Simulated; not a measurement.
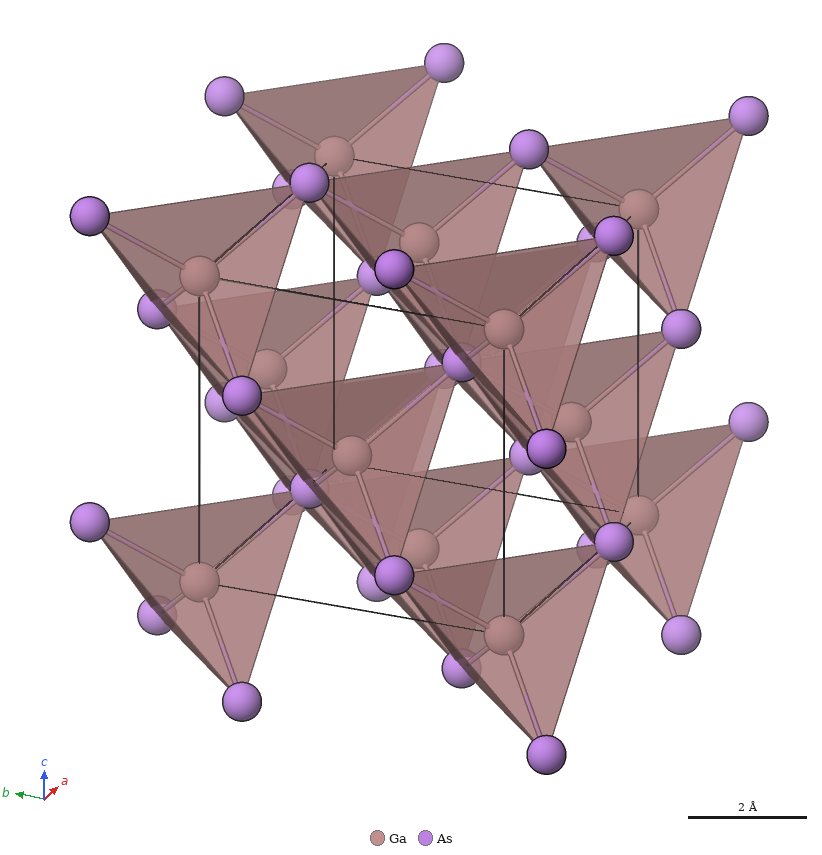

Shown here is a polyhedral view of the crystal, taken from a general direction. Lines trace the edges of the conventional unit cell. Some atoms of the next cells are drawn as well.

Notes on the structure:

- The solid is GaAs.
- Its lattice is face-centred cubic, its space group F-43m (No. 216).
- Type of structure: zinc blende (sphalerite type).
- The cell comprises 4 formula units: 4 Ga, 4 As.
- The polyhedra are GaAs4 tetrahedra; they share corners.
- Ga is surrounded by four As in a tetrahedral arrangement at about 2.4 Å. Each As atom has four Ga in a tetrahedral arrangement at about 2.4 Å around it.
- The bonds build a three-dimensional framework.

Origin of the cell: a structure listed in the Materials Project. Earlier steps of the study may have refined or changed the cell and positions. The program was used for an electronic-structure calculation on it.

Cost: the PBEsol single point behind this (32 atoms in its input) took 38 s (wall time) on 4 threads of Arm Neoverse V1, with a peak memory of 3.2 GiB. The host was shared, and the program was a development build.
